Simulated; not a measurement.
# Al2O3 (R-3c): Ru_Al, q = −1, part 2 of 2

Aim: the structure, spin and electronic states of Ru_Al in Al2O3 (R-3c) with charge −1. The model is a cell of 80 host atoms with 1 Al taken out and 1 Ru put in.

Plane-wave PAW DFT, PBEsol; relaxation and single points of a defect supercell at fixed charge in a uniform background.

So far: The structure; Geometry, PBEsol.

## Step 3: Single point

Level of this step: plane-wave PAW DFT, PBEsol; single point of a charged defect supercell on the structure relaxed with PBEsol; PAW set soft_1.

Defect states can disperse in a cell of this size, so the energy is taken again at a 2×2×2 shifted mesh, on the relaxed structure. This run also reports how far each state near the gap is spread.

The sampling is now a 2×2×2 shifted mesh.

qm1.point/input.yaml reads:

```yaml
crystal:
  checkpoint: "../qm1.relax.run"
  host: checkpoint
total_charge: -1
basis:
  ecutwfc: 420
  xc_grid: 2
hamiltonian:
  xc: pbesol
  pseudopotentials: { kind: paw, paw: { folder: soft_1 }, xc_functional: pbe }
kpoints:
  mp_grid: { grid: [2, 2, 2], shift: [0.5, 0.5, 0.5] }
scf:
  occupations: { method: fermi_dirac, width: 0.01 }
  max_iter: 60
output:
  forces: true
  eigenvalues: true
  charged_corrections:
    epsilon: [3.29, 3.29, 3.26]
    static_epsilon: [9.66, 9.66, 11.75]
    defect_position: [0.426023, 0.426023, 0.426023]
  eigenstates: { localisation: true }
  populations: true
  band_densities: [{ bands: [v1, v1] }, { bands: [c1, c1] }]
  write_density: true
  write_potential: true
  volumetric_format: npy
checkpoint:
  read: "../qm1.relax.run"
  write: "../qm1.point.run"
  compress: false
  write_wavefunctions: false
  write_every: 100000
```

Run with:

```sh
$ dft run input.yaml --threads 4 --pin off --max-ram 15073MiB --backend cpu --events-out ev --progress --plain --runs-dir out
```

Numbers of over 12 decimals in the logs are rounded to 6 here.

Output:

```text
[...]
crystal.checkpoint: the structure is that of <dir>, a `relax` run, at its step 5: its result, under pbesol at a charge of -1 e; 80 atoms read, 0 with a starting moment; crystal.structure_sha256 for this input is
[...]
Crystal: 80 atoms, lattice volume = 684.717 Å³
Basis set: ecut = 420 eV, 13355 PW (Γ), exchange–correlation on 144×144×144 points (8 copies of the dense FFT grid, shifted against one another)
Bands: 279, of which v1, the nominal top of the filled ones, is band 199 counted from 1 (198 counted from 0)
Symmetry: 1 space group operations
[...]
k-points: 4 of 8 (time reversal used)
[...]
Stability of the state it starts from, as read at its close in the unpolarized treatment: not read negative (Ritz values of 1 − χ₀K, real part plus size of imaginary part, from 1.1 to 1.6, by its mixing steps under no symmetry)
[...]
iter 1 solved again at ethr=1.75e-7 eV; its pass at ethr=3.10e-3 eV (dr2=6.98e-4 eV) is discarded
[...]
SCF iter   6: F=-49105.152567 eV  HF=-49105.152567 eV  |F-HF|=6.77e-10  |Δ(HF+E_count)|=  4.66e-10  Δρ=5.66e-7  dr2=2.05e-9  ethr=6.33e-12  ⟨swp⟩=11.5  Hψ=7328  notcnv=0
SCF 1 converged in 6 iterations: F = -49105.152567 eV  dr2 = 2.05e-9
[...]
SCF converged after 6 iterations
Free energy (F): -49105.152567 eV
[...]
Internal energy: -49105.152567 eV  (E = F + TS)
E sigma→0 (E₀):  -49105.152567 eV
Fermi energy:    12.649068 eV
[...]
--- Forces (eV/Å), atoms counted from 1 ---
  atom   1  Al     0.00004377    -0.00017959     0.00009004
  atom   2  Ru     0.00016431     0.00038860    -0.00492350
  [... 15 atoms left out ...]
  atom  18  O      0.00644222     0.00403487    -0.00326613
  [... 1 atom left out ...]
  atom  20  O     -0.01967055     0.00212378     0.01425565
  [... 4 atoms left out ...]
  atom  25  O      0.00097418    -0.00939294    -0.00401847
  atom  26  O      0.01209333     0.01482044     0.01460002
  [... 20 atoms left out ...]
  atom  47  O     -0.00785955     0.00443891    -0.00456830
  [... 1 atom left out ...]
  atom  49  O      0.00789780    -0.01658529     0.01465790
  [... 3 atoms left out ...]
  atom  53  Al    -0.01246431     0.01017495     0.00603498
  [... 9 atoms left out ...]
  atom  63  Al    -0.00151105    -0.01582303     0.00569619
  [... 17 atoms left out ...]
  max |Σ_I F_I| component: 2.52e-6 eV/Å
[...]
F Makov-Payne    = n/a  (the rows are of the electrons' constant alone; dft place-levels tells what screens the charge)
[...]
--- Band table (eV) ---
[...]
[... further k-points left out ...]
--- Löwdin populations: 80 sites ---
  site symbol       q [e]
     0     Al      1.7746
     1     Ru     15.3340
  [... 15 atoms left out ...]
    17      O      6.7354
  [... 1 atom left out ...]
    19      O      6.7499
  [... 4 atoms left out ...]
    24      O      6.7354
    25      O      6.7499
  [... 20 atoms left out ...]
    46      O      6.7354
  [... 1 atom left out ...]
    48      O      6.7499
  [... 3 atoms left out ...]
    52     Al      1.7643
  [... 9 atoms left out ...]
    62     Al      1.7643
  [... 17 atoms left out ...]
  spilling = 0.007824 (of n_electrons = 398.000000)
--- Band densities, each state counted as filled ---
  window                                       electrons  max residual (eV)  cut levels
  bands: [v1, v1]                               2.000000             2.3e-9           0
  bands: [c1, c1]                               2.000000             2.7e-5           0
```

Run time: 58 s. Hardware: 4 threads of Arm Neoverse V2, shared host; peak memory 3.7 GiB; 3.6 min of CPU time.

The column dr2 measures how far the density is from self-consistency, as an energy; F and HF (Harris–Foulkes) agree once it is small.

Under PBEsol at a 2×2×2 shifted mesh the largest force component on this structure is 0.02 eV/Å.

States next to the filling edge at the first k-point, on the run's own zero (eigenstates.tsv). The participation number counts the atoms that a state is spread over, of 80; bands count from 0.

```tsv
spin	band	energy (eV)	occupation	participation	largest share on	share
both	193	7.592	2.00	27.6	O18	0.08
both	194	7.755	2.00	36.2	O20	0.05
both	195	7.782	2.00	27.5	O49	0.07
both	196	11.221	2.00	1.8	Ru2	0.73
both	197	11.230	2.00	1.8	Ru2	0.73
both	198	11.232	2.00	2.0	Ru2	0.71
both	199	14.075	0.00	2.4	Ru2	0.64
both	200	14.080	0.00	2.4	Ru2	0.64
both	201	14.152	0.00	79.1	O36	0.01
both	202	15.624	0.00	78.3	O16	0.01
both	203	16.631	0.00	64.4	Al12	0.02
```

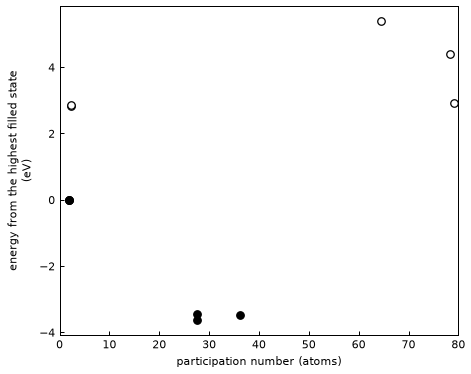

States next to the filling edge at the first k-point: energy against spread. Filled marks are occupied, open marks empty.

Under PBEsol at the first k-point of a 2×2×2 shifted mesh, the highest filled state is spread over 2 of 80 atoms, and the lowest empty one, 2.84 eV above it, is spread over 2 of 80 atoms.

Löwdin populations of the atoms near the centre, and their excess over far atoms of the same element, which can also hold differences between inequivalent host sites (the log counts sites from 0):

```tsv
atom	distance from the centre (Å)	electrons	excess
Ru2	0.09	15.334	-
O49	2.02	6.750	-0.028
O20	2.02	6.750	-0.028
O26	2.02	6.750	-0.028
O18	2.12	6.735	-0.043
O47	2.12	6.735	-0.043
O25	2.13	6.735	-0.043
Al1	2.63	1.775	0.021
```

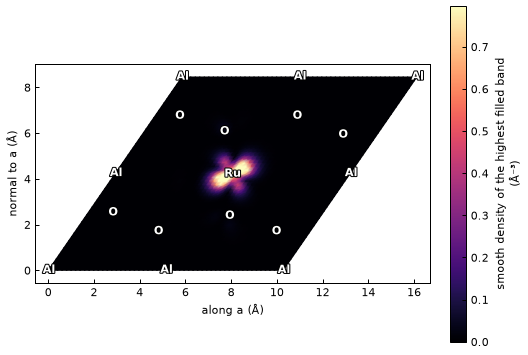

Smooth density of the highest filled band in the ac plane at fractional y = 0.426, through the centre, with atoms of Ru and O and Al within 0.45 Å of it.

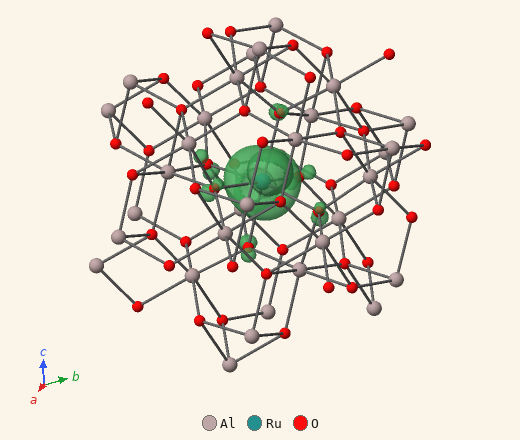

Surface of smooth density of the highest filled band = 0.066 Å⁻³, which holds about 70 % of the integral of its size. Atoms within 5.5 Å of the centre are drawn.

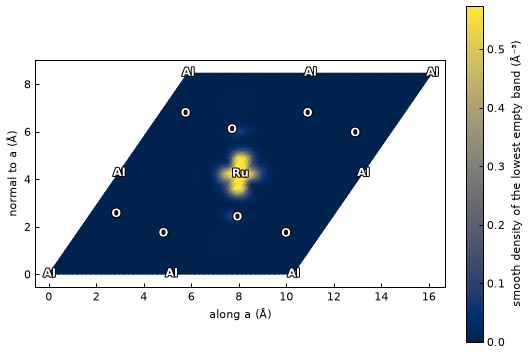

Smooth density of the lowest empty band in the ac plane at fractional y = 0.426, through the centre, with atoms of Ru and O and Al within 0.45 Å of it.

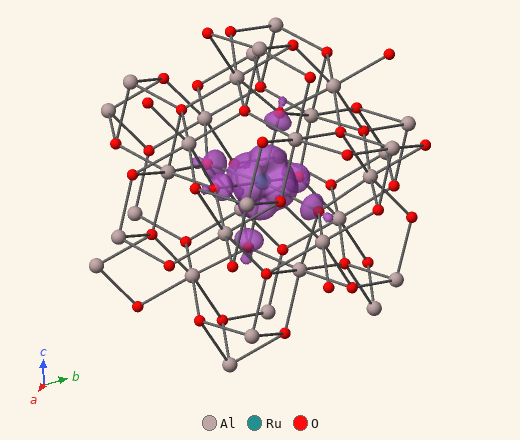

Surface of smooth density of the lowest empty band = 0.067 Å⁻³, which holds about 70 % of the integral of its size. Atoms within 5.5 Å of the centre are drawn.

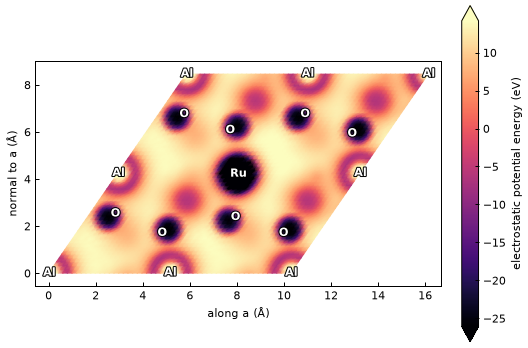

Electrostatic potential energy in the ac plane at fractional y = 0.426, through the centre, with atoms of Ru and O and Al within 0.45 Å of it. With pseudopotentials it is smooth inside the atoms' cores, unlike the true potential.

From the caveats of place-levels on the PBEsol run of this state at a 2×2×2 shifted mesh, each cut to its opening words:

- charge −1: the far atoms show a dipole or second moment of the defect's charge, for which the correction takes or leaves out 0.054 eV: further moments aren't read, and [...]

## Step 4: What came out

| Property | Result |
| --- | --- |
| charge | −1 |
| total moment | none, the run has no spin polarisation |
| energy gained in the first finished relaxation of this state as set up | 4.11 eV, from the randomly displaced start |
| largest displacement from the ideal sites | 0.16 Å |
| neighbours of Ru2 | O 2.06, O 2.06, O 2.06, O 2.06, O 2.07, O 2.07 Å |
| correction by place-levels, image charge and alignment (PBEsol) | -0.03 eV |
| move of Ru2 off its site | 0.09 Å |
| highest filled state at the first k-point | spread over 2 of 80 atoms |
| lowest empty state at the first k-point | 2.84 eV above it, spread over 2 of 80 atoms |

In words: At charge −1 the cell relaxes by 4.11 eV from its start (a figure that depends in part on that start) in its first finished relaxation; after the last one (PBEsol) atoms stand up to 0.16 Å from the ideal sites; at the first k-point the highest filled state is spread over 2 of 80 atoms and the lowest empty one lies 2.84 eV above it. place-levels (PBEsol) holds charge −1 at 0 μB (lowest), 2 μB (1.93 eV over the lowest) and 4 μB (2.97 eV over the lowest), and puts (0/−1) at 3.36 eV above the valence top, with a gap of 6.04 eV. The energy fell by 4.113 eV from the randomly displaced start; against the sites as typed, O26 ends farthest off, by 0.16 Å, once the mean shift is taken out. Against a neutral run at the same places, place-levels reads the difference in charge as narrow (0.91 Å where it is widest against the cell, wide from 1.36 Å); the carrier so read can be that of either run. What this leaves open: PBEsol makes the gap too small and tends to spread out bound carriers; spin–orbit coupling, which can matter with heavy atoms, is left out.

[Logs are printed without paths, hosts, clocks, repeated set-up lines and the standing remarks that a program may print on its own settings, such as how far it seeks lower states.]

[Hosts, paths, dates, database ids (printed as entryN), source tags and the programs' standing remarks are cut or masked in the printed files.]

[A defect's name tells the site on which it was built; relaxed atoms can leave that site.]

[For some hosts the program warned that the k-mesh of the response run may be too coarse for force constants and the static dielectric constant; such warnings are not shown here.]
